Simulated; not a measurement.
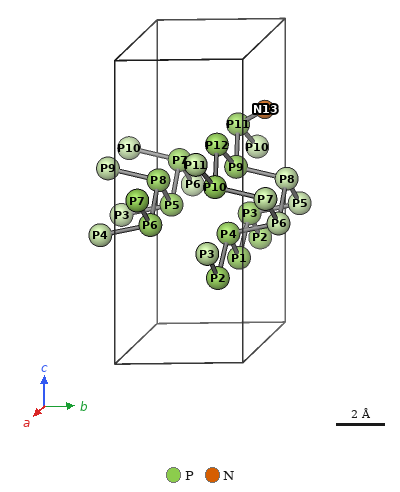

Fig. 1: The structure (ball-and-stick view of the cell of the calculation, with the vacuum cut short, seen slightly off an axis; neighbours outside the cell are drawn fainter; atoms are numbered from 1 in the order of the input). An atom can appear more than once, as a periodic image. Near neighbours in the periodic cell (some may lie outside the picture): P has 2 P at 2.19 to 2.23 Å; P has 3 P at 2.19 to 2.25 Å; P has 1 N at 1.59 Å and 2 P at 2.19 Å; N has 1 P at 1.59 Å.

## Single-point calculation, with input and output: P12N

The run: single-point calculation of P12N (slab, 13 atoms in the cell). Method and program: DFT, PBE, dispersion d3bj, plane waves, PAW, no spin polarisation.

The structure derives from an entry of the Crystallography Open Database. Figures and captions count atoms from 1; the log counts them from 0 in places.

### Input file
```yaml
crystal:
  lattice:
    - [6.6450484625, 0.0, 0.0]
    - [-1.6612621156, 5.0957603527, 0.0]
    - [0.0, 0.0, 24.6510754838]
  atoms:
    - { symbol: P, position: [0.4468098299, 0.7872393196, 0.344812542] }
    - { symbol: P, position: [0.9468098299, 0.7872393196, 0.344812542] }
    - { symbol: P, position: [0.1968098299, 0.7872393196, 0.4050213962] }
    - { symbol: P, position: [0.6968098299, 0.7872393196, 0.4050213962] }
    - { symbol: P, position: [0.3031901701, 0.2127606804, 0.4293293915] }
    - { symbol: P, position: [0.8031901701, 0.2127606804, 0.4293293915] }
    - { symbol: P, position: [0.0479243632, 0.1918002927, 0.4898410888] }
    - { symbol: P, position: [0.5479243632, 0.1918002927, 0.4898410888] }
    - { symbol: P, position: [0.4397086399, 0.7619895406, 0.5041806547] }
    - { symbol: P, position: [0.9397086399, 0.7619895406, 0.5041806547] }
    - { symbol: P, position: [0.1711707016, 0.6886724762, 0.559965079] }
    - { symbol: P, position: [0.6711707016, 0.6886724762, 0.559965079] }
    - { symbol: "N", position: [0.2961707016, 0.9386724762, 0.5944032192] }
  symmetry: { detect: false }
basis:
  ecutwfc: 420
kpoints:
  mp_grid: { grid: [5, 6, 1] }
hamiltonian:
  xc: pbe
  dispersion: d3bj
scf:
  occupations: { method: gaussian, width: 0.1 }
  convergence: { dr2_threshold: 1.0e-06 }
output:
  forces: true
  eigenvalues: true
efield:
  axis: 3
  dipole_correction: true
  ramp_width: 0.04
```

Command:
```bash
dft run input.yaml --threads 2 --pin off --max-ram 5120MiB --backend cpu --events-out ev --progress --plain --runs-dir out
```

### What the program printed
```
Warning: scf.convergence.dr2_threshold = 1e-6 eV is looser than this run's default, which is 1e-7 eV or tighter. The error in the forces grows as the threshold's square root, so leave the key out unless less accurate forces are enough
Engine: dft, aarch64-unknown-linux-gnu
Pseudopotentials: kind: paw
Pseudopotential: P, paw, valence charge 5, recommended cutoff 420 eV (normal), P.paw
Pseudopotential: N, paw, valence charge 5, recommended cutoff 420 eV (normal), N.paw
Functional definition: PBE
  parameter kappa = 0.804
  parameter beta = 0.06672455060314922
  exchange = pbe_x(kappa = kappa, mu = beta*pi^2/3)
  correlation = pbe_c(beta = beta)
Crystal: 13 atoms, lattice volume = 834.724 Å³
Basis set: ecut = 420 eV, 16253 PW (Γ), exchange–correlation on 90×72×360 points (8 copies of the dense FFT grid, shifted against one another)
Bands: 46, of which v1, the nominal top of the filled ones, is band 33 counted from 1 (32 counted from 0)
Symmetry: 1 space group operations
k-points: 16 of 30 (time reversal used)
Non-local potential: P, projectors of the file, l = 0: 2, l = 1: 2, l = 2: 2
Non-local potential: N, projectors of the file, l = 0: 2, l = 1: 2, l = 2: 1
PAW form: soft (Blöchl's): semilocal exchange-correlation on the pseudo side does not see the compensation charge
PAW one-centre angular grid: P, 110 points (default); XC on 64 Gauss nodes
PAW one-centre angular grid: N, 110 points (default); XC on 64 Gauss nodes
Initial density: superposition of atomic densities (neutral atoms: chi_scale 0, normalization atom), corrected by the library's trained network
Initial wavefunctions: pseudopotential atomic-orbital guess
Functional: x = pbe(κ = 0.804, μ = 0.2195149727645171), c = pbe(β = 0.06672455060314922)
SCF iter   1: F=—  HF=-9449.674797 eV  |F-HF|=—  |Δ(HF+E_count)|=         —  Δρ=5.55e-3  dr2=3.21e-1  ethr=1.77e-3  p=-0.093 e·Å  D=-2.02e-2 V/Å  ΔV_dip=0.50 eV  dr2_dipole=2.83e-3  V_vac-E_F(+/−)=6.15/5.65 eV  ⟨swp⟩=12.0  Hψ=5014  notcnv=0  defer=4
efield: sawtooth ramp at fractional position 0.9496 (placed from the atoms, in the widest stretch of the axis that holds none; the zero of the levels goes with the place), width 0.0400; the density the first Hamiltonian is built on has a dipole p = -0.093 e·Å; the dipole correction subtracts the counter field D = -2.02e-2 V/Å, which shifts the + side's vacuum level by +0.50 eV against the − side's; the planar-averaged density in the ramp window peaks in size at 8.1e-7 e/Å³
preconditioner: auto → LDOS  [metal: Δε(μ)=0.031 eV  Ē_g=8.621 eV  σ=0.100 eV  W_gap=0.17  n_scr=74 (ndim 8)  ℏωp=10.4 eV  f_vac=0.640  D(μ)=8.66/eV (n_scr^D=40)  β→1.0]
SCF iter   2: F=—  HF=-9449.639004 eV  |F-HF|=—  |Δ(HF+E_count)|=   3.58e-2  Δρ=2.84e-3  dr2=5.92e-2  ethr=4.93e-4  p=-0.119 e·Å  D=-2.58e-2 V/Å  ΔV_dip=0.64 eV  dr2_dipole=4.85e-3  V_vac-E_F(+/−)=5.98/5.34 eV  ⟨swp⟩=2.7  Hψ=1494  notcnv=0  defer=87
SCF iter   3: F=—  HF=-9449.633235 eV  |F-HF|=—  |Δ(HF+E_count)|=   5.77e-3  Δρ=7.75e-4  dr2=1.31e-2  ethr=9.10e-5  p=-0.110 e·Å  D=-2.39e-2 V/Å  ΔV_dip=0.59 eV  dr2_dipole=1.38e-5  V_vac-E_F(+/−)=5.98/5.39 eV  ⟨swp⟩=2.6  Hψ=1269  notcnv=0  defer=87
SCF iter   4: F=—  HF=-9449.632840 eV  |F-HF|=—  |Δ(HF+E_count)|=   3.95e-4  Δρ=3.42e-4  dr2=1.44e-3  ethr=2.01e-5  p=-0.112 e·Å  D=-2.43e-2 V/Å  ΔV_dip=0.60 eV  dr2_dipole=5.34e-8  V_vac-E_F(+/−)=5.97/5.37 eV  ⟨swp⟩=2.4  Hψ=1033  notcnv=0  defer=87
SCF iter   5: F=—  HF=-9449.632876 eV  |F-HF|=—  |Δ(HF+E_count)|=   3.51e-5  Δρ=1.07e-4  dr2=2.37e-4  ethr=2.21e-6  p=-0.112 e·Å  D=-2.44e-2 V/Å  ΔV_dip=0.60 eV  dr2_dipole=6.88e-7  V_vac-E_F(+/−)=5.96/5.36 eV  ⟨swp⟩=2.4  Hψ=1121  notcnv=0  defer=87
SCF iter   6: F=—  HF=-9449.632940 eV  |F-HF|=—  |Δ(HF+E_count)|=   6.47e-5  Δρ=4.33e-5  dr2=4.16e-5  ethr=3.65e-7  p=-0.112 e·Å  D=-2.43e-2 V/Å  ΔV_dip=0.60 eV  dr2_dipole=2.35e-6  V_vac-E_F(+/−)=5.96/5.36 eV  ⟨swp⟩=2.2  Hψ=1119  notcnv=0  defer=12
SCF iter   7: F=—  HF=-9449.632934 eV  |F-HF|=—  |Δ(HF+E_count)|=   5.93e-6  Δρ=1.75e-5  dr2=5.91e-6  ethr=6.40e-8  p=-0.112 e·Å  D=-2.43e-2 V/Å  ΔV_dip=0.60 eV  dr2_dipole=2.89e-7  V_vac-E_F(+/−)=5.96/5.36 eV  ⟨swp⟩=2.7  Hψ=1075  notcnv=0  defer=12
SCF iter   8: F=-9449.632938 eV  HF=-9449.632937 eV  |F-HF|=1.43e-6  |Δ(HF+E_count)|=   2.33e-6  Δρ=6.50e-6  dr2=7.31e-7  ethr=1.54e-9  p=-0.112 e·Å  D=-2.43e-2 V/Å  ΔV_dip=0.60 eV  dr2_dipole=1.82e-8  V_vac-E_F(+/−)=5.96/5.36 eV  ⟨swp⟩=15.4  Hψ=4642  notcnv=0
SCF 1 converged in 8 iterations: F = -9449.632938 eV  dr2 = 7.31e-7
  greatest PAW one-centre occupation: 0.837 electrons in one spin orbital (limit 2), on the N atom at site 12 (counted from 0), in its partial waves of l = 0
```

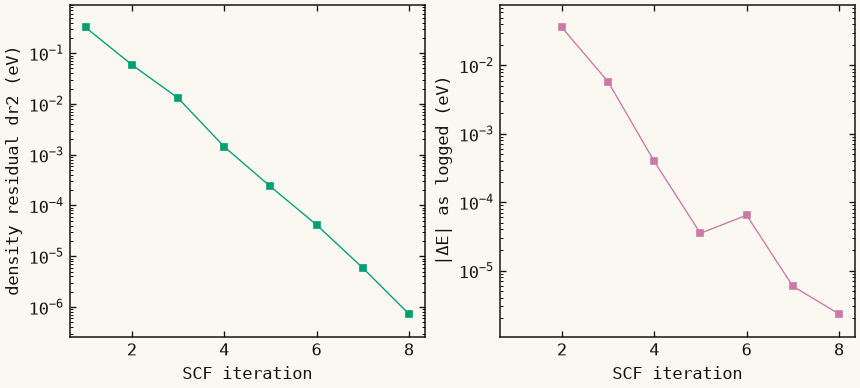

Fig. 2: Convergence of the self-consistent field: density residual dr2 and size of the energy change against the SCF iteration. The residual falls at every step.

```
SCF converged after 8 iterations
Free energy (F): -9449.632938 eV
Harris-Foulkes:  -9449.632937 eV  (|F-HF|=1.43e-6)
Internal energy: -9449.583144 eV  (E = F + TS)
E sigma→0 (E₀):  -9449.608041 eV
Entropy (-TS):   -0.049794 eV (-3.830 meV/atom)
Fermi energy:    -2.064372 eV
Dipole field:    D = -0.024437 V/Å  (p = -0.112728 e·Å, saw-weighted, corrected)
Work function:   Φ+ = 5.9637 eV   Φ− = 5.3613 eV
Levels:          The Fermi level and band energies are counted from a zero that moves with the ramp; work functions are not
--- Per-component energies (eV) ---
  E_band       = -534.083699
  E_kinetic    = 961.904335
  E_local      = -25556.478404  (includes V_loc(G=0)·N_el)
  E_nonlocal   = 453.019809
  E_hartree    = 12255.225332
  E_xc         = -789.853168
  E_vxc        = -794.535370  (∫ρ·V_xc dr)
  E_paw        = -6958.176762  (= ΣΔE_a)
  E_vpaw       = -108.345147  (= ΣTr[D̂ρ^β])
  E_aug_tail   = 0.000124  (compensation charges beyond the density's cutoff)
  E_efield     = 0.001377  (sawtooth field / dipole correction)
  E_vefield    = -0.130373  (∫n·V_field dr)
  E_ewald      = 10188.127405
  E_disp       = -3.353191  (pairwise vdW)
  E_smearing   = -0.049794  (= −TS)
  E_closure    = 0.000000  (closes the sum)
  Σ components = -9449.632938   (vs F -9449.632938, Δ=0.00e0)
--- Forces (eV/Å), atoms counted from 1 ---
  atom   1  P      0.00527029    -0.08066509     0.83757468
  atom   2  P     -0.02557296    -0.03026879     0.98343020
  atom   3  P     -0.00545047     0.01591014    -1.33841748
  atom   4  P     -0.17872043     0.03882837    -0.74696796
  atom   5  P      0.02638603     0.06483177     0.08463882
  atom   6  P      0.02877945    -0.03601373     0.08206327
  atom   7  P     -0.04152571     0.10033831     0.14919536
  atom   8  P     -0.21327323     0.06592513     0.27192340
  atom   9  P      1.14102517    -0.23032280    -0.72229433
  atom  10  P     -1.48843020    -0.08445771    -0.73662602
  atom  11  P      0.55657512     0.55702742     1.18985598
  atom  12  P      0.25466918    -0.14392566    -0.05148555
  atom  13  N     -0.05977941    -0.23731655    -0.00291798
  max |Σ_I F_I| component: 1.09e-4 eV/Å
--- Band table (eV; the first three rows and the last of 16) ---
  k-point 0: bands = ["-18.1472", "-16.9581", "-15.1993", "-14.6449", "-14.3460", "-14.2293", "-12.1556", "-12.0464", "-11.8273", "-11.5998", "-10.4605", "-10.1329", "-8.1595", "-7.4871", "-7.2941", "-7.2084", "-6.8345", "-6.5368", "-5.9364", "-5.7237", "-5.5559", "-5.0171", "-4.9609", "-4.7964", "-4.5597", "-4.3104", "-4.0975", "-3.9403", "-3.5126", "-3.2093", "-2.5523", "-2.3727", "-2.2236", "-1.9316", "-0.9110", "-0.6059", "-0.2962", "-0.1560", "0.1662", "0.4108", "0.7143", "0.9284", "0.9893", "1.3339", "1.6089", "1.6598"]
  k-point 1: bands = ["-18.1239", "-16.9034", "-15.1743", "-14.6667", "-14.4672", "-14.2461", "-12.2828", "-12.0428", "-11.8682", "-11.4585", "-10.7039", "-10.1218", "-7.8889", "-7.4822", "-7.3355", "-7.1484", "-6.8291", "-6.4476", "-5.8008", "-5.6835", "-5.4774", "-5.1940", "-4.9483", "-4.7831", "-4.4850", "-4.2525", "-4.0452", "-3.8590", "-3.7390", "-3.1333", "-2.5165", "-2.3763", "-2.0885", "-1.9263", "-0.9237", "-0.5938", "-0.3636", "-0.0798", "0.4010", "0.4389", "0.7639", "1.0163", "1.0778", "1.3331", "1.4602", "1.5653"]
  k-point 2: bands = ["-18.0779", "-16.7639", "-15.1228", "-14.8652", "-14.6314", "-14.2490", "-12.3817", "-12.0171", "-11.8441", "-11.4452", "-10.9921", "-10.2403", "-7.7406", "-7.4623", "-7.1230", "-6.9551", "-6.7022", "-6.4913", "-5.8617", "-5.7450", "-5.2142", "-5.0193", "-4.8657", "-4.6089", "-4.4700", "-4.0376", "-3.9235", "-3.8062", "-3.7720", "-3.1730", "-2.3977", "-2.2701", "-2.0866", "-1.8575", "-1.0965", "-0.5467", "-0.3228", "-0.1227", "0.1130", "0.4454", "0.5578", "0.7594", "1.0634", "1.2975", "1.3934", "1.5249"]
  k-point 15: bands = ["-18.0404", "-16.6386", "-15.9117", "-14.9288", "-14.3003", "-13.9032", "-13.5872", "-11.7664", "-10.8130", "-10.3356", "-9.9603", "-9.2832", "-8.3637", "-8.1001", "-7.8176", "-7.7005", "-7.1675", "-6.9562", "-6.2903", "-5.9543", "-5.8385", "-5.5842", "-5.2375", "-4.7385", "-4.5899", "-4.3063", "-4.0393", "-3.6342", "-3.5016", "-3.3462", "-2.5995", "-2.3237", "-2.0773", "-1.9019", "-1.3739", "-0.0734", "-0.0138", "0.3318", "0.8301", "1.0088", "1.0768", "1.4642", "1.7250", "1.8907", "2.1898", "2.3575"]
```

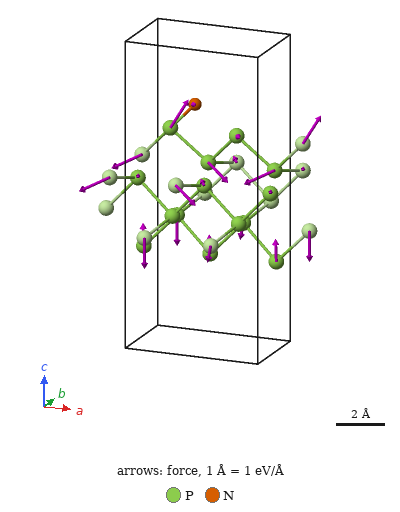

Fig. 3: Forces on the atoms as pink arrows (ball-and-stick view of the cell of the calculation, with the vacuum cut short, seen slightly off an axis; neighbours outside the cell are drawn fainter); the smallest are left out. The largest act on P10 (1.66 eV/Å); P11 (1.43 eV/Å); P9 (1.37 eV/Å); P3 (1.34 eV/Å), among others. Atoms are counted from 1 in the order of the input and aren't labelled in the picture. The geometry is not a stationary point of this energy.

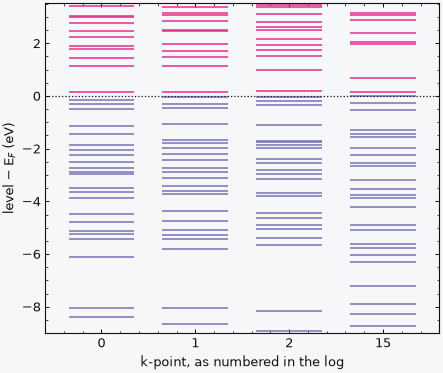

Fig. 4: Kohn–Sham levels near the Fermi level (dotted) at the few k-points that the log prints; levels within 0.02 eV of each other stand side by side. The system is metallic on the full mesh.

### Key numbers

```json
{"quantity": "outcome", "value": "converged"}
{"quantity": "electrons treated", "value": "65"}
{"quantity": "free energy", "value": "−9449.6329 eV"}
{"quantity": "Fermi energy", "value": "−2.064 eV"}
{"quantity": "gap on the k-point mesh", "value": "none (metallic)"}
{"quantity": "largest force (length of the vector)", "value": "1.663 eV/Å"}
{"quantity": "hardware", "value": "2 threads of Arm Neoverse V2, 24 GiB of memory available, shared host"}
{"quantity": "wall time", "value": "32 s (CPU time 63 s)"}
{"quantity": "peak memory", "value": "1.1 GiB"}
```

### Remarks

Settings chosen away from the usual ones: scf.convergence.dr2_threshold set to 1e-06; crystal.symmetry set to {"detect": false}. The program warns: the SCF threshold is loose for the printed forces. The cell holds an odd number of electrons but the run has no spin polarisation, so a band is left half filled.
